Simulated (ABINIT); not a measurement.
Two runs on LiHF2 (C2/m).

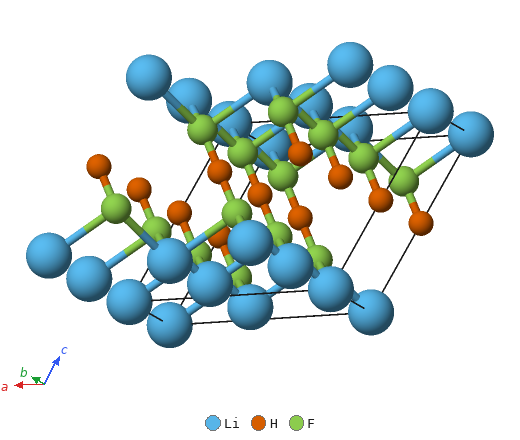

The structure (lithium blue, hydrogen orange, fluorine green). 1×3×1 conventional cells are drawn. Some periodic images of atoms are drawn too.

The structure is monoclinic, space group C2/m (No. 12). Conventional cell: a = 5.095 Å, b = 3.070 Å, c = 4.903 Å, α = 90.00°, β = 121.02°, γ = 90.00°. Li has 6 F at 2.00 to 2.04 Å nearest. Nearest to H lie 2 F at 1.14 Å. F has 1 H at 1.14 Å and 3 Li at 2.00 to 2.04 Å nearest. Farther neighbours and most contacts between anions are not listed.

```
Li H F
1.0
     2.54750   -1.53490    0.00000
     2.54750    1.53490    0.00000
    -2.52694    0.00000    4.20152
Li H F
1 1 2
Direct
  0.00000 0.00000 0.00000
  0.00000 0.00000 0.50000
  0.20980 0.20980 0.75070
  0.79020 0.79020 0.24930
```

The cell and positions are those that the Materials Project relaxed with its own functionals (PBE, PBE+U or r2SCAN), kept fixed.

The first (ABINIT, G0W0 on PBEsol, norm-conserving files, 4×4×2 mesh, 30 bands, screening to 106.1 eV, Godby-Needs plasmon pole) moved the gap on the mesh from 8.41 eV to 12.64 eV.

**Question.** What gap does the second give (ABINIT, evGW0 on PBEsol, norm-conserving files, 4×4×2 mesh, 30 bands, screening to 106.1 eV, Godby-Needs plasmon pole, carried to self-consistency)?

13.23 eV, that is +0.59 eV from the first. Updating the levels in G widens the gap a little.

The 4×4×2 mesh is coarse for this cell, which bears on the long-range parts of exchange and screening.

Measured cost of this study's runs, whether or not they are used above (ABINIT, PBEsol, LiHF2, 4 atoms, cutoff 36 Ha), all on 4 MPI ranks of Intel Xeon Platinum 8259CL at 2.50GHz (Skylake/Cascade Lake), shared host:

| run | k-mesh | bands | screening cutoff | frequencies | runs | wall time |
| --- | --- | --- | --- | --- | --- | --- |
| SCF | 8×8×6 | – | – | – | 1 | 53 s |
| states at fixed density | 4×4×2 | 34 | – | – | 1 | 9 s |
| screening | 4×4×2 | 30 | 3.9 Ha | plasmon pole | 1 | 7.9 s |
| G0W0 self-energy | 4×4×2 | 30 | 3.9 Ha | plasmon pole | 1 | 3.8 s |
| evGW0 self-energy, one cycle | 4×4×2 | 30 | 3.9 Ha | plasmon pole | 3 | 32 s each |

Each time is that of one step. Some steps read the files of earlier runs, which need not all be listed here.

[Paths, hosts, dates, memory and timing lines, banners, echoed tables and standing remarks are left out of the program output.]

[Logs are printed without paths, hosts, clocks, repeated set-up lines and the standing remarks that a program may print on its own settings, such as how far it seeks lower states.]

[Runs of the session that timed out or met a known fault of the program may be left out.]

[Hosts, paths, dates, database ids (printed as entryN), source tags and the programs' standing remarks are cut or masked in the printed files.]

[G0W0 gaps are taken among the corrected bands and points alone; a level outside them can change the order at an edge.]

[Where the unnamed code stands beside ABINIT at settings called matched, ABINIT's density can come from a denser mesh and the files from another edition; pairs whose starting gaps differed by over 0.03 eV were left out, so agreement reads better than it is.]
